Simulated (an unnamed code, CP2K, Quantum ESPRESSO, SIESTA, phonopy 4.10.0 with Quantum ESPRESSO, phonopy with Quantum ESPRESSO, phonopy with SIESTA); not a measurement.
**ZrB2 (P6/mmm): zone-centre modes from displaced atoms**

Is this structure of ZrB2 (P6/mmm) stable at the zone centre, and do the programs agree?

Program: Quantum ESPRESSO 7.5. Level of theory: DFT LDA, plane waves, GBRV ultrasoft pseudopotentials (first level). Results are calculated unless marked as measured.

### Step 1. Starting point

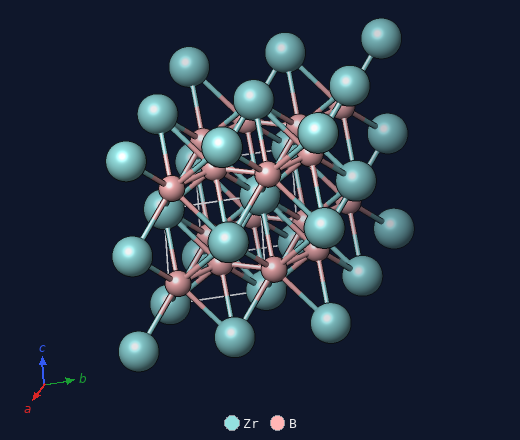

The starting structure, seen from a free direction (zirconium light teal, boron pink). 2×2×2 cells are drawn. Some periodic images of atoms are drawn too.

As a file:

```cif
data_structure
_symmetry_space_group_name_H-M 'P6/mmm'
_symmetry_Int_Tables_number 191
_cell_length_a 3.1700
_cell_length_b 3.1700
_cell_length_c 3.5330
_cell_angle_alpha 90.000
_cell_angle_beta 90.000
_cell_angle_gamma 120.000
_cell_volume 30.75
loop_
_atom_site_label
_atom_site_type_symbol
_atom_site_symmetry_multiplicity
_atom_site_Wyckoff_symbol
_atom_site_fract_x
_atom_site_fract_y
_atom_site_fract_z
_atom_site_occupancy
Zr1 Zr 1 a 0.00000 0.00000 0.00000 1
B1 B 2 d 0.33333 0.66667 0.50000 1
```

### Step 2. A probe with smearing

A cheap run with smearing and empty bands tells whether the crystal has a gap, which sets the smearing width and the k meshes later on.

This step: DFT LDA, scalar-relativistic, plane waves, PAW; PAW set soft_1 (unnamed code).

File input.yaml:

```yaml
crystal:
  lattice:
    - [3.17, 0.0, 0.0]
    - [-1.585, 2.74530053, 0.0]
    - [0.0, 0.0, 3.533]
  atoms:
    - { symbol: Zr, position: [0.0, 0.0, 0.0] }
    - { symbol: B, position: [0.3333333333, 0.6666666667, 0.5] }
    - { symbol: B, position: [0.6666666667, 0.3333333333, 0.5] }
kpoints:
  mp_grid: { grid: [6, 6, 6] }
hamiltonian:
  xc: lda
  pseudopotentials: { kind: paw, paw: { folder: soft_1 }, xc_functional: pbe }
scf:
  occupations: { method: gaussian, width: 0.1 }
output:
  forces: true
  stress: true
  eigenvalues: true
```

Run with:

```bash
$ dft run input.yaml --threads 2 --pin off --max-ram 5120MiB --backend cpu --events-out ev --progress --plain --runs-dir out
```

Numbers of over 12 decimals in the logs are rounded to 6 here.

The program printed:

```text
Engine: dft, aarch64-unknown-linux-gnu
Pseudopotentials: kind: paw
Pseudopotential: Zr, paw, valence charge 12, recommended cutoff 420 eV (normal), soft_1/Zr.paw
Pseudopotential: B, paw, valence charge 3, recommended cutoff 420 eV (normal), soft_1/B.paw
Functional definition: SPW92
  exchange = slater_x
  correlation = pw_c
Crystal: 3 atoms, lattice volume = 30.746 Å³
Basis set: ecut = 420 eV, 575 PW (Γ)
Bands: 13, of which v1, the nominal top of the filled ones, is band 9 counted from 1 (8 counted from 0)
Symmetry: 24 space group operations
Space group: P6/mmm (ITA 191), of the structure as read, at distance tolerance 3.1e-5 Å
k-points: 28 of 216
Non-local potential: Zr, projectors of the file, l = 0: 3, l = 1: 2, l = 2: 2, l = 3: 1
Non-local potential: B, projectors of the file, l = 0: 2, l = 1: 2, l = 2: 1
PAW form: soft (Blöchl's): semilocal exchange-correlation on the pseudo side does not see the compensation charge
[...]
E_core_change = 0.462069  (= ΣΔE_core)
  E_smearing   = -0.005123  (= −TS)
  E_closure    = 0.000000  (closes the sum)
  Σ components = -4380.212743   (vs F -4380.212743, Δ=0.00e0)
--- Forces (eV/Å), atoms counted from 1 ---
  atom   1  Zr     0.00000000     0.00000000     0.00000000
  atom   2  B     -0.00000000     0.00000000     0.00000000
  atom   3  B      0.00000000     0.00000000     0.00000000
  max |Σ_I F_I| component: 6.57e-32 eV/Å
--- Stress (GPa, compression-positive) ---
       -8.113586       0.000000       0.000000
       -0.000000      -8.113586       0.000000
        0.000000       0.000000      -9.388826
  P = ⅓ Tr σ = -8.5387 GPa (-85.387 kbar)
--- Band table (eV; the first three rows and the last of 28) ---
  k-point 0: bands = [... 5 lower, 12.8680, 12.8680, 12.9031, 13.1859, 18.8614, 18.8614, 19.6433, 19.6433]
  k-point 1: bands = [... 5 lower, 11.2531, 13.1266, 13.1266, 14.7215, 17.4901, 17.4901, 18.8672, 18.8672]
  k-point 2: bands = [... 5 lower, 9.4967, 13.8505, 13.8505, 16.2393, 16.2393, 16.3637, 17.3036, 17.3036]
  k-point 27: bands = [... 5 lower, 6.8601, 10.6021, 12.8570, 12.8570, 19.5358, 21.5383, 21.5383, 22.0527]
[key lines of the parts left out:]
SCF converged after 7 iterations
Free energy (F): -4380.212743 eV
Fermi energy:    15.110951 eV
```

It took 1.1 s on 2 threads of Arm Neoverse V2, shared host; peak memory 0.25 GiB; 1.5 s of CPU time.

Numbers from this step:

| Item | Value |
| --- | --- |
| pressure | -8.539 GPa |
| volume per atom | 10.25 Å³ |
| gap on the k-mesh | 0 eV |

No gap opens on this mesh, so smearing is kept; the start stands at -8.5 GPa.

### Step 3. The level's own cell, Quantum ESPRESSO LDA

A level has its own equilibrium cell, which is sought here; levels that aren't relaxed below take the first one's cell. Plane waves with GBRV ultrasoft potentials: the basis doesn't move with the atoms and converges with the cutoff.

This step: DFT LDA, plane waves, GBRV ultrasoft pseudopotentials (Quantum ESPRESSO 7.5).

File relax.py:

```python
import os
import numpy as np
from ase.io import read, write
from ase.calculators.espresso import Espresso, EspressoProfile
from ase.constraints import FixSymmetry
from ase.optimize import BFGS
from ase.filters import FrechetCellFilter

def calculator(label):
    return Espresso(profile=EspressoProfile(command='mpirun -n 2 pw.x -nk 2', pseudo_dir=os.path.abspath('pseudo')), directory=label,
                    pseudopotentials={'Zr': 'Zr.upf', 'B': 'B.upf'}, kpts=(15, 15, 12),
                    input_data=dict(ecutwfc=54.0, ecutrho=324.0, occupations='smearing', smearing='fd', degauss=0.00735, conv_thr=1e-10,
                                    mixing_beta=0.7, electron_maxstep=200, tprnfor=True, tstress=True))

atoms = read('POSCAR')
atoms.set_constraint(FixSymmetry(atoms, symprec=1e-3))
atoms.calc = calculator('relax')
opt = BFGS(FrechetCellFilter(atoms), trajectory='relax.traj')
if not opt.run(fmax=0.002, steps=80):
    raise RuntimeError('relaxation not converged')
print('cell', atoms.cell.cellpar().round(4), 'volume per atom', round(atoms.get_volume() / len(atoms), 4))
```

File POSCAR:

```
Zr B 
 1.0000000000000000
     3.1699999999999999    0.0000000000000000    0.0000000000000000
    -1.5850000000000000    2.7453005300000002    0.0000000000000000
     0.0000000000000000    0.0000000000000000    3.5329999999999999
 Zr  B  
   1   2
Direct
  0.0000000000000000  0.0000000000000000  0.0000000000000000
  0.3333333333000000  0.6666666667000001  0.5000000000000000
  0.6666666667000000  0.3333333333000000  0.5000000000000000
```

Run with:

```bash
$ python relax.py
```

The program printed:

```text
[clock times left out]
Step          Energy          fmax
BFGS:    0    -1527.936292        0.548235
BFGS:    1    -1527.947424        0.426449
BFGS:    2    -1527.964316        0.026066
BFGS:    3    -1527.964362        0.020102
BFGS:    4    -1527.964376        0.019559
BFGS:    5    -1527.964402        0.008644
BFGS:    6    -1527.964403        0.002227
BFGS:    7    -1527.964402        0.000245
cell [  3.1348   3.1348   3.4888  90.      90.     120.    ] volume per atom 9.8967
```

Relaxation path:

```tsv
step	energy less that of the first step (eV)	volume (Å³)
1	0.0000	30.75
2	-0.0111	30.51
3	-0.0280	29.67
4	-0.0281	29.69
5	-0.0281	29.70
6	-0.0281	29.70
7	-0.0281	29.69
8	-0.0281	29.69
```

```tsv
conventional cell, symmetrised	before	after	change
a (Å)	3.170	3.135	-1.1 %
b (Å)	3.170	3.135	-1.1 %
c (Å)	3.533	3.489	-1.3 %
volume (Å³/atom)	10.25	9.90	-3.4 %
```

The relaxed structure:

```
CELL_PARAMETERS angstrom
3.13476 0.00000 0.00000
-1.56738 2.71478 0.00000
0.00000 0.00000 3.48879
ATOMIC_POSITIONS crystal
Zr 0.00000 0.00000 0.00000
B 0.33333 0.66667 0.50000
B 0.66667 0.33333 0.50000
```

Numbers from this step:

```
volume per atom : 9.897 Å³
```

The cutoff is raised for this step, since the stress converges more slowly than the forces and a low one would shrink the cell.

### Step 4. Displaced cells, Quantum ESPRESSO LDA (own cell)

At the zone centre all cells move alike, so single atoms of the unit cell are moved, by 0.03 Å along the few directions that symmetry leaves unlike.

File forces.py:

```python
import os
import numpy as np
from ase.io import read, write
from ase.calculators.espresso import Espresso, EspressoProfile
from glob import glob

def calculator(label):
    return Espresso(profile=EspressoProfile(command='mpirun -n 2 pw.x -nk 2', pseudo_dir=os.path.abspath('pseudo')), directory=label,
                    pseudopotentials={'Zr': 'Zr.upf', 'B': 'B.upf'}, kpts=(15, 15, 12),
                    input_data=dict(ecutwfc=40.0, ecutrho=240.0, occupations='smearing', smearing='fd', degauss=0.00735, conv_thr=1e-10,
                                    mixing_beta=0.7, electron_maxstep=200, tprnfor=True, tstress=False))

forces = []
for name in sorted(glob('POSCAR-*')):
    atoms = read(name, format='vasp')
    atoms.calc = calculator(name.replace('POSCAR', 'disp'))
    forces.append(atoms.get_forces())
    print(name, 'energy', round(atoms.get_potential_energy(), 6), 'eV  largest force', round(float(abs(forces[-1]).max()), 5), 'eV/A', flush=True)
np.save('forces.npy', np.array(forces))
```

File POSCAR:

```
Zr B 
 1.0000000000000000
     3.1347557168251008    0.0000000000000000    0.0000000000000000
    -1.5673778834125507    2.7147780709952785    0.0000000000000000
     0.0000000000000000    0.0000000000000000    3.4887925999999996
 Zr  B  
   1   2
Direct
  0.0000000000000000  0.0000000000000000  0.0000000000000000
  0.3333333333333334  0.6666666666666666  0.5000000000000000
  0.6666666666666667  0.3333333333333333  0.5000000000000000
```

File displace.py:

```python
import phonopy
from phonopy.interface.calculator import read_crystal_structure, write_supercells_with_displacements

cell, info = read_crystal_structure('POSCAR', interface_mode='vasp')
ph = phonopy.Phonopy(cell, supercell_matrix=[1, 1, 1], primitive_matrix='P')
ph.generate_displacements(distance=0.03)
write_supercells_with_displacements('vasp', ph.supercell, ph.supercells_with_displacements)
ph.save('phonopy_disp.yaml')
print(len(ph.supercells_with_displacements), 'displaced supercells of', len(ph.supercell), 'atoms')
```

Run with:

```bash
$ python displace.py
$ python forces.py
```

The program printed:

```text
POSCAR-001 energy -1527.953652 eV  largest force 0.34255 eV/A
POSCAR-002 energy -1527.954452 eV  largest force 0.32365 eV/A
```

The largest force components lie between 0.32 and 0.34 eV/Å. The forces are taken at 40 Ry, well under the cutoff of the relaxation, so they carry a larger basis error.

### Step 5. Force constants by phonopy, Quantum ESPRESSO LDA (own cell)

Forces over shifts give the constants, symmetry fills in the rest, and the drift of the forces is removed so that the acoustic modes vanish at Γ.

File phonons.py:

```python
import numpy as np
import phonopy

ph = phonopy.load('phonopy_disp.yaml', produce_fc=False, is_nac=False)
f = np.load('forces.npy')
ph.forces = f - f.mean(axis=1, keepdims=True)
ph.produce_force_constants()
ph.symmetrize_force_constants()
ph.run_qpoints([[0, 0, 0]])
print('THz', np.round(ph.qpoints.frequencies[0], 3))
ph.set_irreps([0, 0, 0], degeneracy_tolerance=0.05)
ph.show_irreps()
```

Run with:

```bash
$ python phonons.py
```

The program printed:

```text
THz [-0.     0.     0.    14.027 14.027 14.649 17.307 23.89  23.89 ]

-------------------------------
  Irreducible representations
-------------------------------
q-point: [0. 0. 0.]
Point group: 6/mmm
Point group at q-point: 6/mmm

Original rotation matrices:

     1         2         3         4         5         6
 --------  --------  --------  --------  --------  --------
  1  0  0  -1  0  0   1 -1  0  -1  1  0   0 -1  0   0  1  0
  0  1  0   0 -1  0   1  0  0  -1  0  0   1 -1  0  -1  1  0
  0  0  1   0  0 -1   0  0  1   0  0 -1   0  0  1   0  0 -1

     7         8         9        10        11        12
 --------  --------  --------  --------  --------  --------
 -1  0  0   1  0  0  -1  1  0   1 -1  0   0  1  0   0 -1  0
  0 -1  0   0  1  0  -1  0  0   1  0  0  -1  1  0   1 -1  0
  0  0  1   0  0 -1   0  0  1   0  0 -1   0  0  1   0  0 -1

    13        14        15        16        17        18
 --------  --------  --------  --------  --------  --------
  0 -1  0   0  1  0  -1  0  0   1  0  0  -1  1  0   1 -1  0
 -1  0  0   1  0  0  -1  1  0   1 -1  0   0  1  0   0 -1  0
  0  0 -1   0  0  1   0  0 -1   0  0  1   0  0 -1   0  0  1

    19        20        21        22        23        24
 --------  --------  --------  --------  --------  --------
  0  1  0   0 -1  0   1  0  0  -1  0  0   1 -1  0  -1  1  0
  1  0  0  -1  0  0   1 -1  0  -1  1  0   0 -1  0   0  1  0
  0  0 -1   0  0  1   0  0 -1   0  0  1   0  0 -1   0  0  1

Transformation matrix:

 1.000  0.000  0.000
 0.000  1.000  0.000
 0.000  0.000  1.000

Rotation matrices after transformation matrix:

     E         i        C6        S3        C3        S6
 --------  --------  --------  --------  --------  --------
  1  0  0  -1  0  0   1 -1  0  -1  1  0   0 -1  0   0  1  0
  0  1  0   0 -1  0   1  0  0  -1  0  0   1 -1  0  -1  1  0
  0  0  1   0  0 -1   0  0  1   0  0 -1   0  0  1   0  0 -1

    C2        sgh       C3        S6        C6        S3
 --------  --------  --------  --------  --------  --------
 -1  0  0   1  0  0  -1  1  0   1 -1  0   0  1  0   0 -1  0
  0 -1  0   0  1  0  -1  0  0   1  0  0  -1  1  0   1 -1  0
  0  0  1   0  0 -1   0  0  1   0  0 -1   0  0  1   0  0 -1

   C2''       sgv       C2'       sgd      C2''       sgv
 --------  --------  --------  --------  --------  --------
  0 -1  0   0  1  0  -1  0  0   1  0  0  -1  1  0   1 -1  0
 -1  0  0   1  0  0  -1  1  0   1 -1  0   0  1  0   0 -1  0
  0  0 -1   0  0  1   0  0 -1   0  0  1   0  0 -1   0  0  1

    C2'       sgd      C2''       sgv       C2'       sgd
 --------  --------  --------  --------  --------  --------
  0  1  0   0 -1  0   1  0  0  -1  0  0   1 -1  0  -1  1  0
  1  0  0  -1  0  0   1 -1  0  -1  1  0   0 -1  0   0  1  0
  0  0 -1   0  0  1   0  0 -1   0  0  1   0  0 -1   0  0  1

Character table:

  1 (  -0.000): Not found. Try adjusting tolerance value in IRREPS.
    ( 3,   0.0) ( 3, 180.0) ( 2,   0.0) ( 2, 180.0) ( 0,   0.0) ( 0,   0.0)
    ( 1, 180.0) ( 1,   0.0) ( 0,   0.0) ( 0,   0.0) ( 2,   0.0) ( 2, 180.0)
    ( 1, 180.0) ( 1,   0.0) ( 1, 180.0) ( 1,   0.0) ( 1, 180.0) ( 1,   0.0)
    ( 1, 180.0) ( 1,   0.0) ( 1, 180.0) ( 1,   0.0) ( 1, 180.0) ( 1,   0.0)

  4 (  14.027): E1u
    ( 2,   0.0) ( 2, 180.0) ( 1,   0.0) ( 1, 180.0) ( 1, 180.0) ( 1,   0.0)
    ( 2, 180.0) ( 2,   0.0) ( 1, 180.0) ( 1,   0.0) ( 1,   0.0) ( 1, 180.0)
    ( 0,   0.0) ( 0,   0.0) ( 0,   0.0) ( 0,   0.0) ( 0,   0.0) ( 0,   0.0)
    ( 0,   0.0) ( 0,   0.0) ( 0,   0.0) ( 0,   0.0) ( 0,   0.0) ( 0,   0.0)

  6 (  14.649): A2u
    ( 1,   0.0) ( 1, 180.0) ( 1,   0.0) ( 1, 180.0) ( 1,   0.0) ( 1, 180.0)
    ( 1,   0.0) ( 1, 180.0) ( 1,   0.0) ( 1, 180.0) ( 1,   0.0) ( 1, 180.0)
    ( 1, 180.0) ( 1,   0.0) ( 1, 180.0) ( 1,   0.0) ( 1, 180.0) ( 1,   0.0)
    ( 1, 180.0) ( 1,   0.0) ( 1, 180.0) ( 1,   0.0) ( 1, 180.0) ( 1,   0.0)

  7 (  17.307): B1g
    ( 1,   0.0) ( 1,   0.0) ( 1, 180.0) ( 1, 180.0) ( 1,   0.0) ( 1,   0.0)
    ( 1, 180.0) ( 1, 180.0) ( 1,   0.0) ( 1,   0.0) ( 1, 180.0) ( 1, 180.0)
    ( 1, 180.0) ( 1, 180.0) ( 1,   0.0) ( 1,   0.0) ( 1, 180.0) ( 1, 180.0)
    ( 1,   0.0) ( 1,   0.0) ( 1, 180.0) ( 1, 180.0) ( 1,   0.0) ( 1,   0.0)

  8 (  23.890): E2g
    ( 2,   0.0) ( 2,   0.0) ( 1, 180.0) ( 1, 180.0) ( 1, 180.0) ( 1, 180.0)
    ( 2,   0.0) ( 2,   0.0) ( 1, 180.0) ( 1, 180.0) ( 1, 180.0) ( 1, 180.0)
    ( 0,   0.0) ( 0,   0.0) ( 0,   0.0) ( 0,   0.0) ( 0,   0.0) ( 0,   0.0)
    ( 0,   0.0) ( 0,   0.0) ( 0,   0.0) ( 0,   0.0) ( 0,   0.0) ( 0,   0.0)
```

Worked out from the results:

```yaml
highest_optical_zone_centre_mode_no_lo_to_term: 796.9 cm⁻¹
lowest_optical_zone_centre_mode: 467.9 cm⁻¹
```

No LO-TO term; unit eigenvectors of the mass-weighted matrix. The modes at Γ (shares of kinetic energy by element, %):

```tsv
mode	frequency (cm⁻¹)	Zr %	B %
1	0.0	81	19
2	0.0	81	19
3	0.0	81	19
4	467.9	19	81
5	467.9	19	81
6	488.6	19	81
7	577.3	0	100
8	796.9	0	100
9	796.9	0	100
```

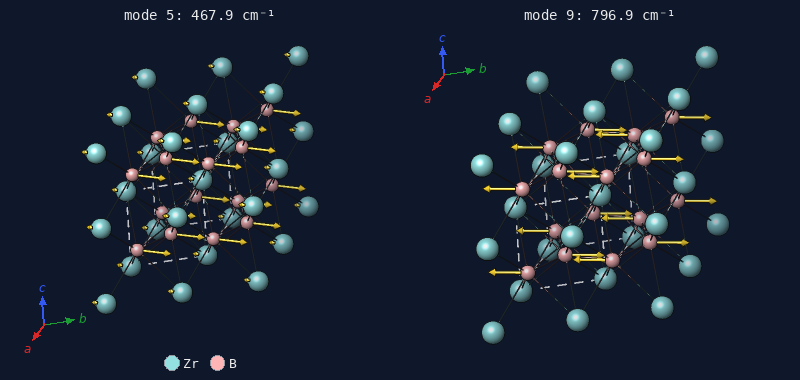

Displacement patterns of modes 5 and 9 at Γ; arrows are exaggerated. 2×2×2 cells are drawn. Some periodic images of atoms are drawn too.

The lowest optical mode at Γ lies at 468 cm⁻¹.

### Step 6. The level's own cell, CP2K LDA DZVP-MOLOPT-SR-GTH

A level has its own equilibrium cell, which is sought here; levels that aren't relaxed below take the first one's cell. Gaussian orbitals (DZVP-MOLOPT-SR-GTH) carry the states and a plane-wave grid the density; both limit the forces.

This step: DFT LDA, Gaussian and plane waves, DZVP-MOLOPT-SR-GTH basis, GTH pseudopotentials (CP2K 2026.2).

File relax.py:

```python
import os
import numpy as np
from ase.io import read, write
from ase.units import Rydberg
from ase.calculators.cp2k import CP2K
from ase.constraints import FixSymmetry
from ase.optimize import BFGS
from ase.filters import FrechetCellFilter

INP = '''&FORCE_EVAL
 &DFT
  &XC
   &XC_FUNCTIONAL PADE
   &END
  &END
  &MGRID
   REL_CUTOFF 60
  &END
  &QS
   EPS_DEFAULT 1E-12
  &END
  &KPOINTS
   SCHEME MONKHORST-PACK 15 15 12
   GAMMA_CENTERED T
  &END
  &SCF
   EPS_SCF 2E-8
   SCF_GUESS ATOMIC
   ADDED_MOS 8
   &DIAGONALIZATION
   &END
   &MIXING
    METHOD BROYDEN_MIXING
    ALPHA 0.2
    NBUFFER 10
   &END
   &SMEAR
    METHOD FERMI_DIRAC
    ELECTRONIC_TEMPERATURE 1160
   &END
  &END
 &END
&END'''

def calculator(label):
    return CP2K(command='mpirun -n 2 cp2k.psmp -s', label=label, xc=None, basis_set='DZVP-MOLOPT-SR-GTH', basis_set_file='BASIS_MOLOPT',
                potential_file='GTH_POTENTIALS', pseudo_potential='GTH-PADE', cutoff=800 * Rydberg, max_scf=200,
                stress_tensor=True, print_level='MEDIUM', inp=INP)

atoms = read('POSCAR')
atoms.set_constraint(FixSymmetry(atoms, symprec=1e-3))
atoms.calc = calculator('relax')
opt = BFGS(FrechetCellFilter(atoms), trajectory='relax.traj')
if not opt.run(fmax=0.002, steps=80):
    raise RuntimeError('relaxation not converged')
print('cell', atoms.cell.cellpar().round(4), 'volume per atom', round(atoms.get_volume() / len(atoms), 4))
```

POSCAR is that of step 4.

Run with:

```bash
$ python relax.py
```

The program printed:

```text

```

The run was cut off at its time limit.

The time allotted to this level ran out, so this level gives no phonons.

### Step 7. Displaced cells, SIESTA LDA TZP

Strictly confined atomic orbitals (TZP) keep the basis small; forces then carry an error of the basis and a ripple from the real-space grid.

This step: DFT LDA, numerical atomic orbitals (TZP), PseudoDojo norm-conserving pseudopotentials converted to PSML (SIESTA 5.4.2).

File forces.py:

```python
import os
import numpy as np
from ase.io import read, write
from ase.units import Rydberg
from ase.calculators.siesta import Siesta
from ase.calculators.siesta.parameters import Species
from glob import glob

def calculator(label):
    return Siesta(label='siesta', directory=label, command='mpirun -n 2 siesta < PREFIX.fdf > PREFIX.out', xc='PW92', basis_set='TZP',
                  energy_shift=0.02 * Rydberg, mesh_cutoff=800 * Rydberg, spin='non-polarized', pseudo_path=os.path.abspath('pseudo'), symlink_pseudos=True,
                  species=[Species(symbol=e, basis_set='TZP', pseudopotential=e + '.psml') for e in ['Zr', 'B']],
                  fdf_arguments={'kgrid.MonkhorstPack': ['15 0 0 0.0', '0 15 0 0.0', '0 0 12 0.0'], 'SCF.DM.Tolerance': 1e-6, 'MaxSCFIterations': 200, 'SCF.MustConverge': True,
                                 'ElectronicTemperature': '0.1 eV', 'SCF.Mixer.Weight': 0.2, 'SCF.Mixer.History': 8, 'Diag.ParallelOverK': True,
                                 'Grid.CellSampling': ['0.5 0.5 0.0', '0.5 0.0 0.5', '0.0 0.5 0.5']})

forces = []
for name in sorted(glob('POSCAR-*')):
    atoms = read(name, format='vasp')
    atoms.calc = calculator(name.replace('POSCAR', 'disp'))
    forces.append(atoms.get_forces())
    print(name, 'energy', round(atoms.get_potential_energy(), 6), 'eV  largest force', round(float(abs(forces[-1]).max()), 5), 'eV/A', flush=True)
np.save('forces.npy', np.array(forces))
```

POSCAR is that of step 6.

displace.py is that of step 4.

Run with:

```bash
$ python displace.py
$ python forces.py
```

The program printed:

```text
POSCAR-001 energy -1542.23306 eV  largest force 0.32592 eV/A
POSCAR-002 energy -1542.233594 eV  largest force 0.33475 eV/A
```

Worked out from the results:

```
net force left over, by displaced cell : 6.00e-4, 4.40e-4 eV/Å
```

The largest force component is 0.33 eV/Å.

(Part 1 of 2 ends here.)

[Host names and launcher messages were left out of these logs when they were recorded.]

[Logs are printed without paths, hosts, clocks, repeated set-up lines and the standing remarks that a program may print on its own settings, such as how far it seeks lower states.]

[Hosts, paths, dates, database ids (printed as entryN), source tags and the programs' standing remarks are cut or masked in the printed files.]
